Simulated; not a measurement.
Consider NaLaHf2O6.

Input file:

```
crystal:
  lattice:
    - [0.0, 4.106918, 4.106918]
    - [4.106918, 0.0, 4.106918]
    - [4.106918, 4.106918, 0.0]
  atoms:
    - { symbol: Na, position: [0.5, 0.5, 0.5] }
    - { symbol: La, position: [0.0, 0.0, 0.0] }
    - { symbol: Hf, position: [0.25, 0.25, 0.25] }
    - { symbol: Hf, position: [0.75, 0.75, 0.75] }
    - { symbol: O, position: [0.5, 0.5, 0.0] }
    - { symbol: O, position: [0.0, 0.0, 0.5] }
    - { symbol: O, position: [0.0, 0.5, 0.5] }
    - { symbol: O, position: [0.5, 0.0, 0.0] }
    - { symbol: O, position: [0.5, 0.0, 0.5] }
    - { symbol: O, position: [0.0, 0.5, 0.0] }
basis:
  ecutwfc: 462.593566181796
kpoints:
  mp_grid:
    grid: [4, 4, 4]
hamiltonian:
  pseudopotentials:
    kind: paw
scf:
  occupations:
    method: fixed
output:
  write_density: true
  write_potential: true
  volumetric_format: npy
  elf: true
  dos:
    de: 0.05
    method:
      smearing:
        sigma: 0.1
    projected: true
  eigenvalues: true
```

Command:

```sh
python analyse_nalahf2o6.py
```

Below, planes, directions and counts refer to the conventional cell (a = 8.21 Å, b = 8.21 Å, c = 8.21 Å, α = 90.00°, β = 90.00°, γ = 90.00°).

Space group Fm-3m; a structure from a database of computed crystals, not necessarily the ambient phase.

Method: DFT PBE, plane waves, PAW.

> What can the converged valence pseudo-density and electron localisation function tell about the bonding?

Hf–O (2.05 Å): the density is about 0.83 e/Å³ at the midpoint; the ELF peaks at about 0.85 in the valence shell of O, 0.6 Å from its nucleus, and drops to about 0.20 between the two atoms (no shared electron pair shows on this line).
Na–O (2.90 Å): the density is about 0.06 e/Å³ at the midpoint, with its minimum of 0.04 e/Å³ about 1.3 Å from Na; the ELF is about 0.10 at the midpoint (a largely ionic contact).
La–O (2.90 Å): ρ is about 0.16 e/Å³ halfway; the ELF is about 0.10 at the midpoint: an ionic contact with no shared pair.

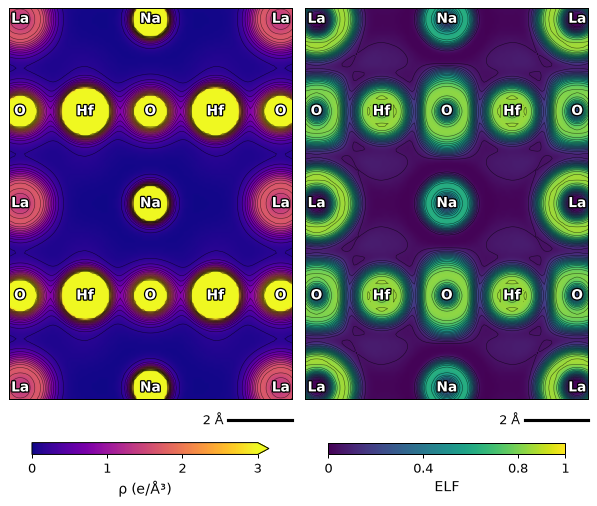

Computed valence pseudo-density and electron localisation function on the (101) plane of the conventional cell, in this order. 

In a PAW calculation such maps are meaningful between the atoms, not at the nuclei.

Cost: the run behind this (10 atoms in its input) needed 7 s of wall time on one thread of Arm Neoverse V1. The host was shared, and the program was a development build.
